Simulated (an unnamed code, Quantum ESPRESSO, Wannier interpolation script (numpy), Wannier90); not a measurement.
# Spin Hall response of SnSb, part 2 of 2

How well does SnSb turn a charge current into a spin current?

Quantum ESPRESSO and Wannier90; PBE, plane waves, spinors with spin–orbit coupling; Wannier interpolation.

So far. Step 2 (SCF on spinors): The run, held to time reversal, converged; its Fermi energy lies at 10.43 eV on this program's zero.

### Step 7. Check of the interpolation

Level of this step: PBE plane-wave DFT on spinors with spin-orbit coupling, PseudoDojo norm-conserving fully relativistic potentials; Wannier interpolation (Wannier90).

Before any sum the model is held against the path.

Contents of w.win:

```
(the same file with)
geninterp = true
```

The run is started by

```console
$ OMP_NUM_THREADS=1 postw90.x w > geninterp.out
```

What it wrote:

```text
[excerpt: banners, tables of k-points and intermediate centres left out]
                                    SYSTEM
                                    ------
                              Lattice Vectors (Ang)
                    a_1     1.726519  -2.694740   0.000000
                    a_2     1.726519   2.694740   0.000000
                    a_3    -0.039929   0.000000   6.244022
                   Unit Cell Volume:      58.10087  (Ang^3)
                        Reciprocal-Space Vectors (Ang^-1)
                    b_1     1.819611  -1.165824   0.011636
                    b_2     1.819611   1.165824   0.011636
                    b_3    -0.000000   0.000000   1.006272
 *----------------------------------------------------------------------------*
 |   Site       Fractional Coordinate          Cartesian Coordinate (Ang)     |
 +----------------------------------------------------------------------------+
 | sn   1   0.00000   0.00000   0.00000   |    0.00000   0.00000   0.00000    |
 | sb   1   0.00000   0.00000   0.50000   |   -0.01996   0.00000   3.12201    |
 *----------------------------------------------------------------------------*
 *-------------------------------- POSTW90 -----------------------------------*
 |  Number of Wannier Functions               :                16             |
 |  Number of electrons per state             :                 1             |
 |  Scissor shift applied to conduction bands :             0.000             |
 |  Number of valence bands                   :       not defined             |
 |  Fermi energy (eV)                         :             0.000             |
 |  Output verbosity (1=low, 5=high)          :                 1             |
 |  Timing Level (1=low, 5=high)              :                 1             |
[... cut ...]
 *------------------------Generic Band Interpolation--------------------------*
 |  Compute Properties at given k-points      :                 T             |
 |  Calculate band gradients                  :                 F             |
 |  Write data into a single file             :                 T             |
 *----------------------------------------------------------------------------*
 *---------------------------------- K-MESH ----------------------------------*
 +----------------------------------------------------------------------------+
 |                    Distance to Nearest-Neighbour Shells                    |
 |                    ------------------------------------                    |
 |          Shell             Distance (Ang^-1)          Multiplicity         |
 |          -----             -----------------          ------------         |
 +----------------------------------------------------------------------------+
 | The b-vectors are chosen automatically                                     |
 | The following shells are used:                       1,  2,  3,  4         |
 +----------------------------------------------------------------------------+
 |                        Shell   # Nearest-Neighbours                        |
 |                        -----   --------------------                        |
 |                          1               2                                 |
 |                          2               4                                 |
 |                          3               2                                 |
 |                          4               4                                 |
 +----------------------------------------------------------------------------+
 | Completeness relation is fully satisfied [Eq. (B1), PRB 56, 12847 (1997)]  |
 +----------------------------------------------------------------------------+
 |                  b_k Vectors (Ang^-1) and Weights (Ang^2)                  |
 |                  ----------------------------------------                  |
 |            No.         b_k(x)      b_k(y)      b_k(z)        w_b           |
 |            ---        --------------------------------     --------        |
 +----------------------------------------------------------------------------+
 |                           b_k Directions (Ang^-1)                          |
 |                           -----------------------                          |
 |            No.           x           y           z                         |
 |            ---        --------------------------------                     |
 +----------------------------------------------------------------------------+
 Reading restart information from file w.chk :
 written on   at 00:31:58 ... done
 *---------------------------------------------------------------------------*
 |                      Generic Band Interpolation routines                  |
 *---------------------------------------------------------------------------*
 |                                All done.                                  |
 *---------------------------------------------------------------------------*
 *===========================================================================*
 *===========================================================================*
 All done: postw90 exiting
```

Wannier model against the run's bands. Electronic bands along the path, in eV, zero at the Fermi level; # counts the bands kept:

```csv
point,#3,#4,#5,#6,#7,#8,#9,#10
Γ,-5.09,-5.09,3.78,3.78,4.60,4.60,5.65,5.65
Y,-4.02,-4.02,-2.15,-2.15,-1.64,-1.64,0.94,0.94
M,-4.16,-4.16,-2.83,-2.83,1.15,1.15,2.01,2.01
A,-1.79,-1.79,-1.14,-1.14,4.64,4.64,5.90,5.90
Γ,-5.09,-5.09,3.78,3.78,4.60,4.60,5.65,5.65
L2,-4.41,-4.41,-3.15,-3.15,1.02,1.02,1.89,1.89
```

The same for DFT:

```csv
point,#3,#4,#5,#6,#7,#8,#9,#10
Γ,-5.09,-5.09,3.78,3.78,4.60,4.60,5.65,5.65
Y,-3.94,-3.94,-2.48,-2.48,-1.68,-1.68,0.79,0.79
M,-4.51,-4.51,-3.23,-3.23,1.01,1.01,2.03,2.03
A,-1.69,-1.69,-1.01,-1.01,4.64,4.64,5.91,5.91
Γ,-5.09,-5.09,3.78,3.78,4.60,4.60,5.65,5.65
L2,-4.72,-4.72,-3.52,-3.52,1.16,1.16,2.07,2.07
```

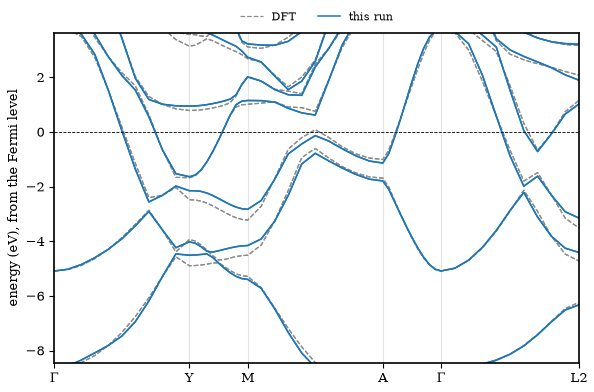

Electronic bands along the path; dashed: DFT.

Numbers from this step:

* miss along the path near the Fermi energy, r.m.s.: 0.1255 eV
* miss along the path near the Fermi energy, largest: 0.2682 eV

### Step 8. Sums over the zone

The spin Berry curvature peaks sharply where spin–orbit coupling splits states near the Fermi energy, so the sum is repeated on finer meshes, and a temperature smooths the occupation step.

A script takes Wannier90's subspace and gauge as they are, with no iterations of its own, and reads the exact spin matrices. Pairs of states closer than 0.02 eV are damped in the spin and orbital sums (the key broadening serves the optics alone). Meshes are rounded to multiples of the Wannier mesh, and the results are averaged over the point group, which imposes its zeros and equalities. 

Contents of berry.in:

```
seed = w
model = wannier90
reduce_mesh = true
fermi_energy = 10.42716
temperature = 300
threads = 4
electrons = 9
meshes = 30 30 18  65 65 39  100 100 60
outer_window = -1.63 20.13
frozen_window = -1.63 12.93
broadening = 0.05
```

The run is started by

```console
$ python berry.py berry.in
```

What it wrote:

```text
Wannier interpolation of Berry-phase quantities

 bands 26, functions 16, k-points 75 (5 5 3), neighbours 12
 states in the outer window: 16 to 24; frozen: 6 to 14
 subspace: Omega_I = 25.2868 A^2 [...]; least singular value of the projections 6.01e-01; [...]; share on the trial orbitals 0.9777
 total spread 37.3215 A^2
   n      centre (A)                     spread (A^2)
   1    0.0000    0.0000    0.0000     1.6919
   2    0.0000    0.0000    0.0000     1.6919
   3    0.0000    0.0000    0.0000     2.7956
   4    0.0000    0.0000    0.0000     2.7956
   5    0.0000    0.0000    0.0000     2.7316
   6    0.0000    0.0000    0.0000     2.7316
[...]
sums are averaged over 8 operations of the point group (4 with time reversal)
 Fermi level of the model for 9 electrons at 300 K: 10.4307 eV (+4 meV from the typed one)
 model ready after 3 s

 anomalous Hall conductivity at the Fermi level (S/cm)
   mesh            T = 0: yz          zx          xy    |  T: yz          zx          xy       seconds   points summed
   30   30   18          0.0         0.0         0.0  |         0.0         0.0         0.0       1.5     16200
   65   65   39          0.0         0.0         0.0  |         0.0         0.0         0.0       4.0     44625
  100  100   60          0.0         0.0         0.0  |         0.0         0.0         0.0      14.3    158400
 mesh 30 30 18: spin Hall z:xy x:yz y:zx      21.4     111.7     148.5; orbital    1901.9   -1582.1    -873.6; Nernst   0.000   0.000   0.000
 mesh 65 65 39: spin Hall z:xy x:yz y:zx      36.0     118.7     154.4; orbital    1925.0   -1591.3    -805.0; Nernst   0.000   0.000   0.000
 mesh 100 100 60: spin Hall z:xy x:yz y:zx      26.5     123.9     151.8; orbital    1937.5   -1598.8    -843.9; Nernst   0.000   0.000   0.000
 largest part removed by the averaging on the shifted mesh 30 30 18 (noise of model and mesh): ahc 0, shc 14, ohc 78

 at the Fermi level, T = 300 K: states below 9.001, density of states 1.035 /eV a cell
[...]
plasma energies xx yy zz (eV):   10.541   10.907    9.026
[...]
spin Hall conductivity ((hbar/e) S/cm); rows current, columns field
   x         0.0       -1.7        0.0
             2.2        0.0      123.9
             0.0     -130.5        0.0
   y         0.1        0.0      -96.3
             0.0       -1.2        0.0
           151.8        0.0        0.3
   z         0.0       26.5        0.0
           -15.2        0.0       -6.7
             0.0        5.1        0.0
 orbital (atom-centred) Hall conductivity ((hbar/e) S/cm); rows current, columns field
   x         0.0      -22.0        0.0
            17.4        0.0    -1598.8
             0.0     1052.9        0.0
   y       -34.8        0.0     1020.5
             0.0       -7.9        0.0
          -843.9        0.0       29.7
   z         0.0     1937.5        0.0
         -2152.2        0.0       -8.7
             0.0       51.1        0.0
[...]
done after 23 s
```

Wall time 23 s (4 threads); peak memory 0.12 GiB.

The model misses the run's bands near the Fermi energy by more than 50 meV r.m.s. or 400 meV, so its sums are not taken as properties.

Read from the output:

| Item | Value |
| --- | --- |
| least singular value of the projections | 0.6009 |
| miss along the path near the Fermi energy, r.m.s. | 0.1255 eV |
| miss along the path near the Fermi energy, largest | 0.2682 eV |

### Step 9. Spin Hall conductivity by postw90

postw90 gives one component by its own formula, as a check of size and sign.

Contents of w.win:

```
(the same file with)
berry = true
berry_task = shc
shc_method = qiao
berry_kmesh = 40 40 24
shc_alpha = 3
shc_beta = 1
shc_gamma = 2
kubo_adpt_smr = false
kubo_smr_fixed_en_width = 0.02
fermi_energy_min = 9.4272
fermi_energy_max = 11.4272
fermi_energy_step = 0.1
```

The run is started by

```console
$ OMP_NUM_THREADS=1 mpirun -n 4 postw90.x w > shc.out
```

What it wrote:

```text
[excerpt: banners, tables of k-points and intermediate centres left out]
                                    SYSTEM
                                    ------
                              Lattice Vectors (Ang)
                    a_1     1.726519  -2.694740   0.000000
                    a_2     1.726519   2.694740   0.000000
                    a_3    -0.039929   0.000000   6.244022
                   Unit Cell Volume:      58.10087  (Ang^3)
                        Reciprocal-Space Vectors (Ang^-1)
                    b_1     1.819611  -1.165824   0.011636
                    b_2     1.819611   1.165824   0.011636
                    b_3    -0.000000   0.000000   1.006272
 *----------------------------------------------------------------------------*
 |   Site       Fractional Coordinate          Cartesian Coordinate (Ang)     |
 +----------------------------------------------------------------------------+
 | sn   1   0.00000   0.00000   0.00000   |    0.00000   0.00000   0.00000    |
 | sb   1   0.00000   0.00000   0.50000   |   -0.01996   0.00000   3.12201    |
 *----------------------------------------------------------------------------*
 *-------------------------------- POSTW90 -----------------------------------*
 |  Number of Wannier Functions               :                16             |
 |  Number of electrons per state             :                 1             |
 |  Scissor shift applied to conduction bands :             0.000             |
 |  Number of valence bands                   :       not defined             |
 |  Fermi energy     :      21 steps from    9.427 to   11.427 eV             |
 |  Output verbosity (1=low, 5=high)          :                 1             |
 |  Timing Level (1=low, 5=high)              :                 1             |
[... cut ...]
 +----------------------------------------------------------------------------+
 | Completeness relation is fully satisfied [Eq. (B1), PRB 56, 12847 (1997)]  |
 +----------------------------------------------------------------------------+
 |                  b_k Vectors (Ang^-1) and Weights (Ang^2)                  |
 |                  ----------------------------------------                  |
 |            No.         b_k(x)      b_k(y)      b_k(z)        w_b           |
 |            ---        --------------------------------     --------        |
 +----------------------------------------------------------------------------+
 |                           b_k Directions (Ang^-1)                          |
 |                           -----------------------                          |
 |            No.           x           y           z                         |
 |            ---        --------------------------------                     |
 +----------------------------------------------------------------------------+
 Reading restart information from file w.chk :
 written on   at 00:31:58 ... done
 Reading overlaps from w.mmn in get_AA_R
 Reading spin matrices from w.spn in get_SS_R : Created
 Reading spin matrices from w.spn in get_SHC_R : Created
 Reading overlaps from w.mmn in get_SHC_R
 Properties calculated in module  b e r r y
   * Spin Hall Conductivity
     Qiao's SHC (Phys.Rev.B 98.214402)
     Fermi energy scan
 Calculation started
   k-points       wall      diff
 Interpolation grid: 40 40 24
 Using fixed smearing
       fixed smearing width    0.020 eV
 Output data files related to Spin Hall conductivity:
   * w-shc-fermiscan.dat
 All done: postw90 exiting
```

T = 0 K, mesh [40, 40, 24]. The spin Hall conductivity, y:zx by shift of the Fermi energy, zero at the Fermi energy typed for the model:

```csv
shift of the Fermi energy (eV),"spin Hall conductivity, y:zx ((hbar/e) S/cm)"
-1.000,253
-0.900,210
-0.800,200
-0.700,208
-0.600,276
-0.500,230
-0.400,243
-0.300,261
-0.200,189
-0.100,143
0.000,131
0.100,162
0.200,164
0.300,347
0.400,488
0.500,499
0.600,447
0.700,412
0.800,359
0.900,287
1.000,224
```

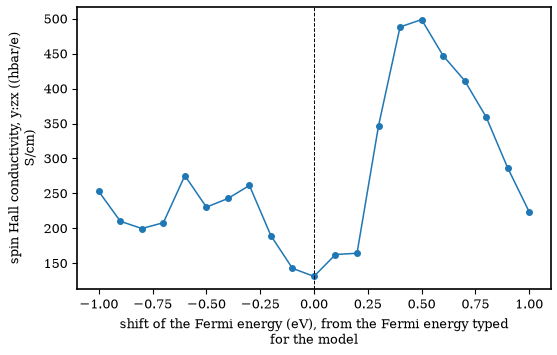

Spin Hall conductivity, y:zx against shift of the Fermi energy.

The scan is centred on the Fermi energy typed for the model. At zero temperature and on this coarse mesh it is a rough check.

### Step 10. Results

```
Hall conductivities : none obtained
```

In words: No Hall value is taken from this chain: the model missed its limits, as told above.

[Logs and program files are shortened in this print: banners, set-up blocks, solver, clock and traceback lines can be left out without a mark of their own.]

[Logs are printed without paths, hosts, clocks, repeated set-up lines and the standing remarks that a program may print on its own settings, such as how far it seeks lower states.]

[Hosts, paths, dates, database ids (printed as entryN), source tags and the programs' standing remarks are cut or masked in the printed files.]

[Where a cell is said to come from a database of computed structures, the database is the Materials Project.]

[Lattice constants of own cells that a recipe calls measured were typed without a cited source.]

[This study's Quantum ESPRESSO runs used version 7.5.]
